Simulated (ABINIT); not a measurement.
**Run report: YSn3, positron calculation (part 1 of 2)**

- system: YSn3 (4 atoms in the cell)
- method: Kohn-Sham DFT of a periodic cell, PBEsol, JTH PAW PBE v2.0, no spin polarisation (ABINIT 10.8.3)

The structure derives from a Materials Project entry.

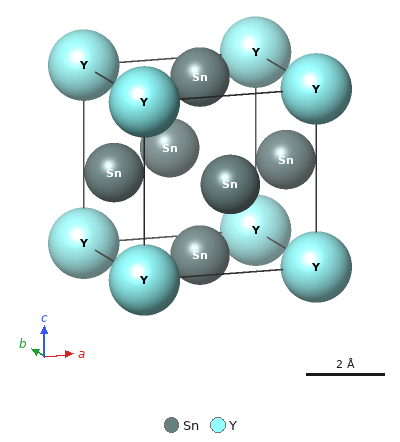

Figure 1. The input geometry (spheres-only view of the cell of the calculation, seen slightly off an axis). An atom can appear more than once, as a periodic image.

## Input
```
ndtset 2

pp_dirpath "./"
pseudos "Sn.GGA_PBE-JTH.xml, Y.GGA_PBE-JTH.xml"

acell 3*1.0
rprim
     8.8823359229     0.0000000000     0.0000000000
     0.0000000000     8.8823359229     0.0000000000
     0.0000000000     0.0000000000     8.8823359229
ntypat 2
znucl 50 39
natom 4
typat 1 1 1 2
xred
            0.0            1/2            1/2
            1/2            0.0            1/2
            1/2            1/2            0.0
            0.0            0.0            0.0

ecut 435.382180 eV
pawecutdg 32.0

ixc -116133

nstep 80

iomode 3
prteig 0
prtebands 0
prtwf 0

kptopt1 1
ngkpt1 4 4 4
nshiftk1 1
shiftk1 0.0 0.0 0.0
nband1 32
occopt1 3
tsmear1 0.136 eV
tolvrs1 1.0e-10
prtden1 1

positron2 1
ixcpositron2 31
getden2 1
kptopt2 0
nkpt2 1
kpt2 0.0 0.0 0.0
nband2 1
occopt2 2
occ2 1.0
posocc2 1.0
toldfe2 1.0e-7
nline2 10
nnsclo2 2
optforces2 0
optstress2 0
prtden2 0
```

Run on 1 thread of Arm Neoverse V1, 112 GiB of memory available, shared host.

Command:
```bash
abinit run.abi > log 2>&1
```

## What the program printed
```
.Version 10.8.3 of ABINIT
 DATASET    1 : space group Pm -3 m (#221); Bravais cP (primitive cubic)
================================================================================
 Values of the parameters that define the memory need for DATASET  1.
     intxc =       0    ionmov =       0      iscf =      17    lmnmax =      18
     lnmax =       6     mgfft =      32  mpssoang =       3    mqgrid =    3001
     natom =       4  nloc_mem =       2    nspden =       1   nspinor =       1
    nsppol =       1      nsym =      48    n1xccc =       1    ntypat =       2
    occopt =       3   xclevel =       2
       mpw =        2166          nfft =       32768          nkpt =          10
 PAW method is used; the additional fine FFT grid is defined by:
   mgfftf=        48    nfftf =    110592
================================================================================
================================================================================

 DATASET    2 : space group Pm -3 m (#221); Bravais cP (primitive cubic)
================================================================================
 Values of the parameters that define the memory need for DATASET  2.
     intxc =       0    ionmov =       0      iscf =      17    lmnmax =      18
     lnmax =       6     mgfft =      32  mpssoang =       3    mqgrid =    3001
     natom =       4  nloc_mem =       2    nspden =       1   nspinor =       1
    nsppol =       1      nsym =      48    n1xccc =       1    ntypat =       2
    occopt =       2   xclevel =       2
       mpw =        1052          nfft =       32768          nkpt =           1
 PAW method is used; the additional fine FFT grid is defined by:
   mgfftf=        48    nfftf =    110592
================================================================================
================================================================================

--------------------------------------------------------------------------------
------------- Echo of variables that govern the present computation ------------
--------------------------------------------------------------------------------
 -outvars: echo values of preprocessed input variables --------
            acell      1.0000000000E+00  1.0000000000E+00  1.0000000000E+00 Bohr
              amu      1.18710000E+02  8.89058500E+01
             ecut      1.60000000E+01 Hartree
           getden1          0
           getden2          1
              ixc     -116133
      ixcpositron1          1
      ixcpositron2         31
           jdtset        1    2
           kptopt1          1
           kptopt2          0
         kptrlatt        4    0    0      0    4    0      0    0    4
          kptrlen1     3.55293437E+01
          kptrlen2     3.00000000E+01
            natom           4
            nband1         32
            nband2          1
           ndtset           2
            ngfft          32      32      32
          ngfftdg          48      48      48
             nkpt1         10
             nkpt2          1
            nline1          4
            nline2         10
           nnsclo1          0
           nnsclo2          2
            nstep          80
             nsym          48
           ntypat           2
           occopt1          3
           occopt2          2
        optforces1          2
        optforces2          0
        optstress1          1
        optstress2          0
        pawecutdg      3.20000000E+01 Hartree
         positron1          0
         positron2          1
           prtden1          1
           prtden2          0
        prtebands           0
           prteig           0
            prtwf           0
            rprim      8.8823359229E+00  0.0000000000E+00  0.0000000000E+00
                       0.0000000000E+00  8.8823359229E+00  0.0000000000E+00
                       0.0000000000E+00  0.0000000000E+00  8.8823359229E+00
           shiftk1     0.00000000E+00  0.00000000E+00  0.00000000E+00
           shiftk2     5.00000000E-01  5.00000000E-01  5.00000000E-01
          spgroup         221
           toldfe1     0.00000000E+00 Hartree
           toldfe2     1.00000000E-07 Hartree
           tolvrs1     1.00000000E-10
           tolvrs2     0.00000000E+00
           tsmear1     4.99790782E-03 Hartree
           tsmear2     1.00000000E-02 Hartree
            typat      1  1  1  2
           useylm           1
           xangst      0.0000000000E+00  2.3501648734E+00  2.3501648734E+00
                       2.3501648734E+00  0.0000000000E+00  2.3501648734E+00
                       2.3501648734E+00  2.3501648734E+00  0.0000000000E+00
                       0.0000000000E+00  0.0000000000E+00  0.0000000000E+00
            xcart      0.0000000000E+00  4.4411679614E+00  4.4411679614E+00
                       4.4411679614E+00  0.0000000000E+00  4.4411679614E+00
                       4.4411679614E+00  4.4411679614E+00  0.0000000000E+00
                       0.0000000000E+00  0.0000000000E+00  0.0000000000E+00
             xred      0.0000000000E+00  5.0000000000E-01  5.0000000000E-01
                       5.0000000000E-01  0.0000000000E+00  5.0000000000E-01
                       5.0000000000E-01  5.0000000000E-01  0.0000000000E+00
                       0.0000000000E+00  0.0000000000E+00  0.0000000000E+00
            znucl       50.00000   39.00000

================================================================================

 chkinp: Checking input parameters for consistency, jdtset=   1.

 chkinp: Checking input parameters for consistency, jdtset=   2.

================================================================================
== DATASET  1 ==================================================================

--- !DatasetInfo
iteration_state: {dtset: 1, }
dimensions: {natom: 4, nkpt: 10, mband: 32, nsppol: 1, nspinor: 1, nspden: 1, mpw: 2166, }
cutoff_energies: {ecut:  16.0, pawecutdg:  32.0, }
electrons: {nelect:   5.30000000E+01, charge:   0.00000000E+00, occopt:   3.00000000E+00, tsmear:   4.99790782E-03, }
meta: {optdriver: 0, ionmov: 0, optcell: 0, iscf: 17, paral_kgb: 0, }
...

 Real(R)+Recip(G) space primitive vectors, cartesian coordinates (Bohr,Bohr^-1):
 R(1)=  8.8823359  0.0000000  0.0000000  G(1)=  0.1125830  0.0000000  0.0000000
 R(2)=  0.0000000  8.8823359  0.0000000  G(2)=  0.0000000  0.1125830  0.0000000
 R(3)=  0.0000000  0.0000000  8.8823359  G(3)=  0.0000000  0.0000000  0.1125830
 Unit cell volume ucvol=  7.0077981E+02 bohr^3
 Angles (23,13,12)=  9.00000000E+01  9.00000000E+01  9.00000000E+01 degrees

 Coarse grid specifications (used for wave-functions):

 getcut: wavevector=  0.0000  0.0000  0.0000  ngfft=  32  32  32
         ecut(hartree)=     16.000   => boxcut(ratio)=   2.00077

 Fine grid specifications (used for densities):

 getcut: wavevector=  0.0000  0.0000  0.0000  ngfft=  48  48  48
         ecut(hartree)=     32.000   => boxcut(ratio)=   2.12214

--- Pseudopotential description ------------------------------------------------
- pspini: atom type   1  psp file is ./Sn.GGA_PBE-JTH.xml
 Pseudopotential format is: paw10
 basis_size (lnmax)=  6 (lmn_size= 18), orbitals=   0   0   1   1   2   2
 Spheres core radius: rc_sph= 2.51086398
 Shapefunction is BESSEL type: shapef(r,l)=aa(1,l)*jl(q(1,l)*r)+aa(2,l)*jl(q(2,l)*r)
 Radius for shape functions =  1.40702157
 Compensation charge density is not taken into account in XC energy/potential

- pspini: atom type   2  psp file is ./Y.GGA_PBE-JTH.xml
 Pseudopotential format is: paw10
 basis_size (lnmax)=  6 (lmn_size= 18), orbitals=   0   0   1   1   2   2
 Spheres core radius: rc_sph= 2.22006614
 Shapefunction is BESSEL type: shapef(r,l)=aa(1,l)*jl(q(1,l)*r)+aa(2,l)*jl(q(2,l)*r)
 Radius for shape functions =  1.86063522
 Compensation charge density is not taken into account in XC energy/potential

   4.88909668E+03                                ecore*ucvol(ha*bohr**3)
--------------------------------------------------------------------------------

================================================================================

--- !BeginCycle
iteration_state: {dtset: 1, }
solver: {iscf: 17, nstep: 80, nline: 4, wfoptalg: 10, }
tolerances: {tolvrs: 1.00E-10, }
...

     iter   Etot(hartree)      deltaE(h)  residm     nres2
 ETOT  1  -247.71647815979    -2.477E+02 1.943E-01 2.422E+00
 ETOT  2  -247.91155283105    -1.951E-01 2.029E-02 5.329E-01
 ETOT  3  -247.91107058012     4.823E-04 6.599E-03 1.415E-01
 ETOT  4  -247.91082054939     2.500E-04 5.375E-03 1.562E-03
 ETOT  5  -247.91082325261    -2.703E-06 2.358E-03 1.067E-03
 ETOT  6  -247.91082123220     2.020E-06 1.688E-03 7.855E-05
 ETOT  7  -247.91082081860     4.136E-07 7.100E-04 7.490E-06
 ETOT  8  -247.91082079451     2.410E-08 5.083E-04 2.889E-07
 ETOT  9  -247.91082079449     1.663E-11 5.721E-04 1.023E-07
 ETOT 10  -247.91082079468    -1.858E-10 4.645E-04 3.268E-09
 ETOT 11  -247.91082079481    -1.344E-10 3.074E-04 4.265E-10
 ETOT 12  -247.91082079489    -7.924E-11 4.000E-04 1.001E-11

 At SCF step   12       nres2   =  1.00E-11 < tolvrs=  1.00E-10 =>converged.

 Cartesian components of stress tensor (hartree/bohr^3)
  sigma(1 1)=  9.10332270E-05  sigma(3 2)=  0.00000000E+00
  sigma(2 2)=  9.10332270E-05  sigma(3 1)=  0.00000000E+00
  sigma(3 3)=  9.10332270E-05  sigma(2 1)=  0.00000000E+00

--- !ResultsGS
iteration_state: {dtset: 1, }
comment   : Summary of ground state results
lattice_vectors:
- [  8.8823359,   0.0000000,   0.0000000, ]
- [  0.0000000,   8.8823359,   0.0000000, ]
- [  0.0000000,   0.0000000,   8.8823359, ]
lattice_lengths: [   8.88234,    8.88234,    8.88234, ]
lattice_angles: [ 90.000,  90.000,  90.000, ] # degrees, (23, 13, 12)
lattice_volume:   7.0077981E+02
convergence: {deltae: -7.924E-11, res2:  1.001E-11, residm:  4.000E-04, diffor: null, }
etotal    :  -2.47910821E+02
entropy   :   0.00000000E+00
fermie    :   2.89897479E-01
cartesian_stress_tensor: # hartree/bohr^3
- [  9.10332270E-05,   0.00000000E+00,   0.00000000E+00, ]
- [  0.00000000E+00,   9.10332270E-05,   0.00000000E+00, ]
- [  0.00000000E+00,   0.00000000E+00,   9.10332270E-05, ]
pressure_GPa:  -2.6783E+00
xred      :
- [  0.0000E+00,   5.0000E-01,   5.0000E-01, Sn]
- [  5.0000E-01,   0.0000E+00,   5.0000E-01, Sn]
- [  5.0000E-01,   5.0000E-01,   0.0000E+00, Sn]
- [  0.0000E+00,   0.0000E+00,   0.0000E+00,  Y]
cartesian_forces: # hartree/bohr
- [ -0.00000000E+00,  -0.00000000E+00,  -0.00000000E+00, ]
- [ -0.00000000E+00,  -0.00000000E+00,  -0.00000000E+00, ]
- [ -0.00000000E+00,  -0.00000000E+00,  -0.00000000E+00, ]
- [ -0.00000000E+00,  -0.00000000E+00,  -0.00000000E+00, ]
force_length_stats: {min:   0.00000000E+00, max:   0.00000000E+00, mean:   0.00000000E+00, }
...

 Integrated electronic density in atomic spheres:
 ------------------------------------------------
 Atom  Sphere_radius  Integrated_density
    1        2.51086         11.92307145
    2        2.51086         11.92307145
    3        2.51086         11.92307145
    4        2.22007          8.03149981

================================================================================

 ----iterations are completed or convergence reached----

 Mean square residual over all n,k,spin=   23.222E-07; max=  40.003E-05
 reduced coordinates (array xred) for    4 atoms
       0.000000000000      0.500000000000      0.500000000000
       0.500000000000      0.000000000000      0.500000000000
       0.500000000000      0.500000000000      0.000000000000
       0.000000000000      0.000000000000      0.000000000000
 rms dE/dt=  0.0000E+00; max dE/dt=  0.0000E+00; dE/dt below (all hartree)
    1       0.000000000000      0.000000000000      0.000000000000
    2       0.000000000000      0.000000000000      0.000000000000
    3       0.000000000000      0.000000000000      0.000000000000
    4       0.000000000000      0.000000000000      0.000000000000

 cartesian coordinates (angstrom) at end:
    1      0.00000000000000     2.35016487339749     2.35016487339749
    2      2.35016487339749     0.00000000000000     2.35016487339749
    3      2.35016487339749     2.35016487339749     0.00000000000000
    4      0.00000000000000     0.00000000000000     0.00000000000000
```

Run time: the ABINIT run behind this (4 atoms in its input) took 27 s on one thread of Arm Neoverse V1. The machine was shared with other jobs.
